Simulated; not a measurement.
**Field-gradient calculation of Al27As26 (charge +1) (part 1 of 4)**

- system: Al27As26 (defect cell, 53 atoms in the cell, total charge +1)
- method: DFT, PBE, plane waves, PAW, spin-polarised

The structure derives from an entry of the Crystallography Open Database.

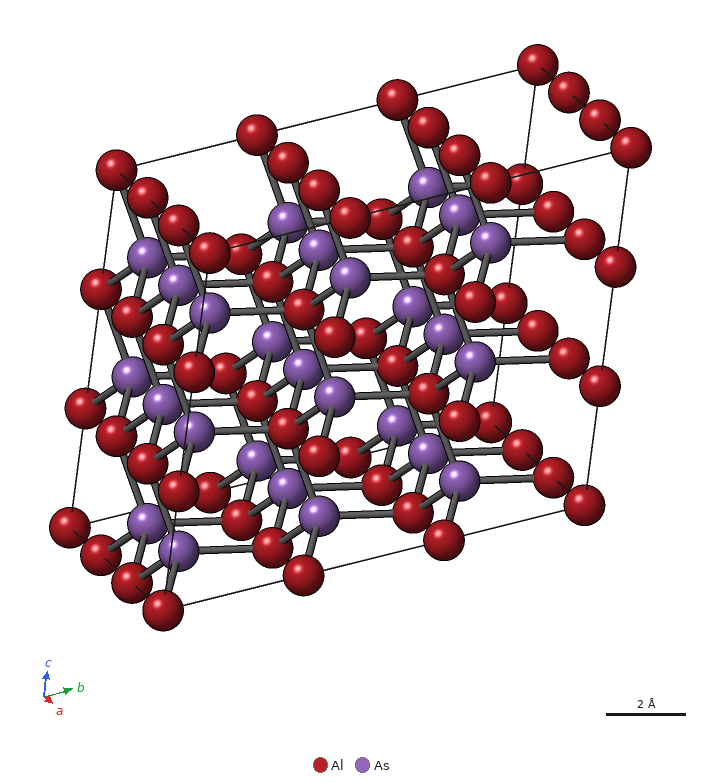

Figure 1. The structure (ball-and-stick view of the cell of the calculation, seen slightly off an axis). An atom can appear more than once, as a periodic image.

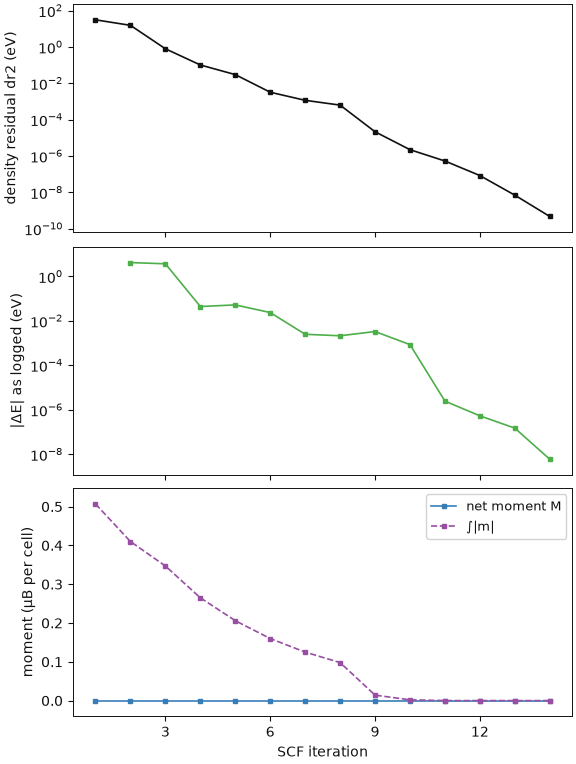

Figure 2. Convergence of the self-consistent field: density residual dr2, size of the energy change and magnetic moment against the SCF iteration. The residual falls at every step. The net moment stays at 0.0 μB per cell, and ∫|m| falls to zero.

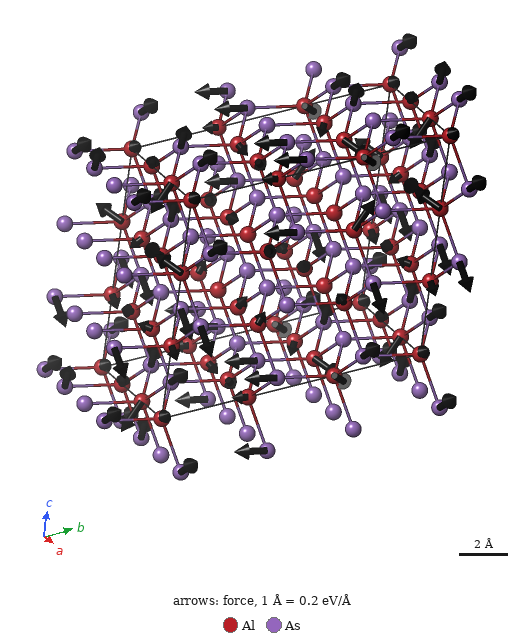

Figure 3. Forces on the atoms as black arrows (ball-and-stick view of the cell of the calculation, seen slightly off an axis; bonded neighbours outside the cell are drawn too). The largest act on Al3, Al7, Al9, Al19, Al21, Al25 (0.31 eV/Å); As28, As29, As30, As32, As33, As34 and 6 more (0.29 eV/Å); Al1, Al2, Al4, Al10 (0.14 eV/Å); Al5, Al6, Al8, Al11, Al12, Al13 and 6 more (0.13 eV/Å). Atoms are counted from 1 in the order of the input and aren't labelled in the picture. The geometry is not a stationary point of this energy.

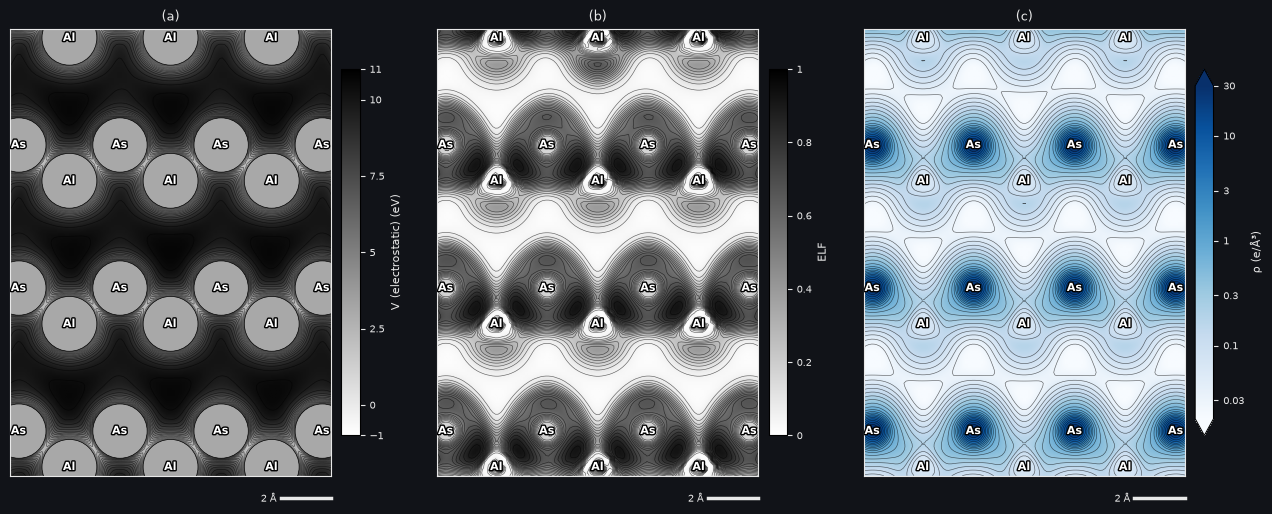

Figure 4. (a) electrostatic potential (local pseudopotential plus Hartree) felt by an electron; (b) electron localisation function; (c) valence electron density on the (011̄) plane of the calculation cell. Grey discs, where drawn, cover atomic cores. Al–As (2.45 Å): ρ at the midpoint is about 0.48 e/Å³; the ELF peaks at about 0.90 between the atoms (localised, shared-pair bonding). Away from the nuclei the density in this plane falls to 0.02 e/Å³ at its lowest. Outside the cores the potential energy rises away from the atoms and is highest about 2.4 Å from the nearest atoms; outside the discs it spans about 11 eV, and its zero is arbitrary. Core electrons are frozen (PAW), so the fields are smoothed inside the atomic spheres.

These pictures come from the run below.

The input:
```yaml
crystal:
  lattice:
    - [0.0, 8.4912, 8.4912]
    - [8.4912, 0.0, 8.4912]
    - [8.4912, 8.4912, 0.0]
  atoms:
    - { symbol: Al, position: [0.0, 0.0, 0.0], spin: 0.5 }
    - { symbol: Al, position: [0.0, 0.0, 0.3333333333], spin: 0.5 }
    - { symbol: Al, position: [0.0, 0.0, 0.6666666667] }
    - { symbol: Al, position: [0.0, 0.3333333333, 0.0], spin: 0.5 }
    - { symbol: Al, position: [0.0, 0.3333333333, 0.3333333333] }
    - { symbol: Al, position: [0.0, 0.3333333333, 0.6666666667] }
    - { symbol: Al, position: [0.0, 0.6666666667, 0.0] }
    - { symbol: Al, position: [0.0, 0.6666666667, 0.3333333333] }
    - { symbol: Al, position: [0.0, 0.6666666667, 0.6666666667] }
    - { symbol: Al, position: [0.3333333333, 0.0, 0.0], spin: 0.5 }
    - { symbol: Al, position: [0.3333333333, 0.0, 0.3333333333] }
    - { symbol: Al, position: [0.3333333333, 0.0, 0.6666666667] }
    - { symbol: Al, position: [0.3333333333, 0.3333333333, 0.0] }
    - { symbol: Al, position: [0.3333333333, 0.3333333333, 0.3333333333] }
    - { symbol: Al, position: [0.3333333333, 0.3333333333, 0.6666666667] }
    - { symbol: Al, position: [0.3333333333, 0.6666666667, 0.0] }
    - { symbol: Al, position: [0.3333333333, 0.6666666667, 0.3333333333] }
    - { symbol: Al, position: [0.3333333333, 0.6666666667, 0.6666666667] }
    - { symbol: Al, position: [0.6666666667, 0.0, 0.0] }
    - { symbol: Al, position: [0.6666666667, 0.0, 0.3333333333] }
    - { symbol: Al, position: [0.6666666667, 0.0, 0.6666666667] }
    - { symbol: Al, position: [0.6666666667, 0.3333333333, 0.0] }
    - { symbol: Al, position: [0.6666666667, 0.3333333333, 0.3333333333] }
    - { symbol: Al, position: [0.6666666667, 0.3333333333, 0.6666666667] }
    - { symbol: Al, position: [0.6666666667, 0.6666666667, 0.0] }
    - { symbol: Al, position: [0.6666666667, 0.6666666667, 0.3333333333] }
    - { symbol: Al, position: [0.6666666667, 0.6666666667, 0.6666666667] }
    - { symbol: As, position: [0.0833333333, 0.0833333333, 0.4166666667] }
    - { symbol: As, position: [0.0833333333, 0.0833333333, 0.75] }
    - { symbol: As, position: [0.0833333333, 0.4166666667, 0.0833333333] }
    - { symbol: As, position: [0.0833333333, 0.4166666667, 0.4166666667] }
    - { symbol: As, position: [0.0833333333, 0.4166666667, 0.75] }
    - { symbol: As, position: [0.0833333333, 0.75, 0.0833333333] }
    - { symbol: As, position: [0.0833333333, 0.75, 0.4166666667] }
    - { symbol: As, position: [0.0833333333, 0.75, 0.75] }
    - { symbol: As, position: [0.4166666667, 0.0833333333, 0.0833333333] }
    - { symbol: As, position: [0.4166666667, 0.0833333333, 0.4166666667] }
    - { symbol: As, position: [0.4166666667, 0.0833333333, 0.75] }
    - { symbol: As, position: [0.4166666667, 0.4166666667, 0.0833333333] }
    - { symbol: As, position: [0.4166666667, 0.4166666667, 0.4166666667] }
    - { symbol: As, position: [0.4166666667, 0.4166666667, 0.75] }
    - { symbol: As, position: [0.4166666667, 0.75, 0.0833333333] }
    - { symbol: As, position: [0.4166666667, 0.75, 0.4166666667] }
    - { symbol: As, position: [0.4166666667, 0.75, 0.75] }
    - { symbol: As, position: [0.75, 0.0833333333, 0.0833333333] }
    - { symbol: As, position: [0.75, 0.0833333333, 0.4166666667] }
    - { symbol: As, position: [0.75, 0.0833333333, 0.75] }
    - { symbol: As, position: [0.75, 0.4166666667, 0.0833333333] }
    - { symbol: As, position: [0.75, 0.4166666667, 0.4166666667] }
    - { symbol: As, position: [0.75, 0.4166666667, 0.75] }
    - { symbol: As, position: [0.75, 0.75, 0.0833333333] }
    - { symbol: As, position: [0.75, 0.75, 0.4166666667] }
    - { symbol: As, position: [0.75, 0.75, 0.75] }
magnetization:
  spin_polarized: true
total_charge: 1
kpoints:
  mp_grid: { grid: [2, 2, 2] }
scf:
  occupations: { method: fermi_dirac, width: 0.01 }
  initial_density: { chi_scale: 0.3 }
hamiltonian:
  xc: pbe
  pseudopotentials: { kind: paw }
output:
  forces: true
  stress: true
  populations: true
  efg:
    quadrupole_moments_barn: { Al: 0.1466, As: 0.311 }
    contact_densities: true
  write_density: true
  write_potential: true
  elf: true
  volumetric_format: npy
```

Command:
```bash
dft run input.yaml --threads 4 --pin off --max-ram 10240MiB --backend cpu --events-out ev --progress --plain --runs-dir out
```

The program's output:
```
Engine: dft, aarch64-unknown-linux-gnu
Pseudopotentials: kind: paw
Pseudopotential: Al, paw, valence charge 3, recommended cutoff 420 eV (normal), Al.paw
Pseudopotential: As, paw, valence charge 15, recommended cutoff 420 eV (normal), As.paw
Functional definition: PBE
  parameter kappa = 0.804
  parameter beta = 0.06672455060314922
  exchange = pbe_x(kappa = kappa, mu = beta*pi^2/3)
  correlation = pbe_c(beta = beta)
Crystal: 53 atoms, lattice volume = 1224.439 Å³
Basis set: ecut = 420 eV, 23973 PW (Γ), exchange–correlation on 162×162×162 points (8 copies of the dense FFT grid, shifted against one another)
Bands: 289, of which v1, the nominal top of the filled ones, is band 235 counted from 1 (234 counted from 0)
Symmetry: 24 space group operations
Space group: F-43m (ITA 216), of the structure as read, at distance tolerance 1.1e-4 Å
Magnetic group: BNS 216.74 (UNI 1576), of the structure as read, at distance tolerance 1.1e-4 Å
k-points: 3 of 8
Non-local potential: Al, projectors of the file, l = 0: 2, l = 1: 2, l = 2: 1
Non-local potential: As, projectors of the file, l = 0: 2, l = 1: 2, l = 2: 3, l = 3: 1
PAW form: soft (Blöchl's): semilocal exchange-correlation on the pseudo side does not see the compensation charge
PAW one-centre angular grid: Al, 110 points (default); XC on 64 Gauss nodes
PAW one-centre angular grid: As, 590 points (default); XC on 64 Gauss nodes
Initial density: superposition of atomic densities (chi_scale 0.3, normalization cell)
Starting moments: Σ|m| = 2 μB on 4 of 53 sites
Initial wavefunctions: pseudopotential atomic-orbital guess
Functional: x = pbe(κ = 0.804, μ = 0.2195149727645171), c = pbe(β = 0.06672455060314922)
```

Time and hardware: the run behind this (53 atoms in its input) took 1.7 min (wall time) on 4 threads of Arm Neoverse V1, with a peak memory of 6.1 GiB. The host was shared, and the program was a development build.
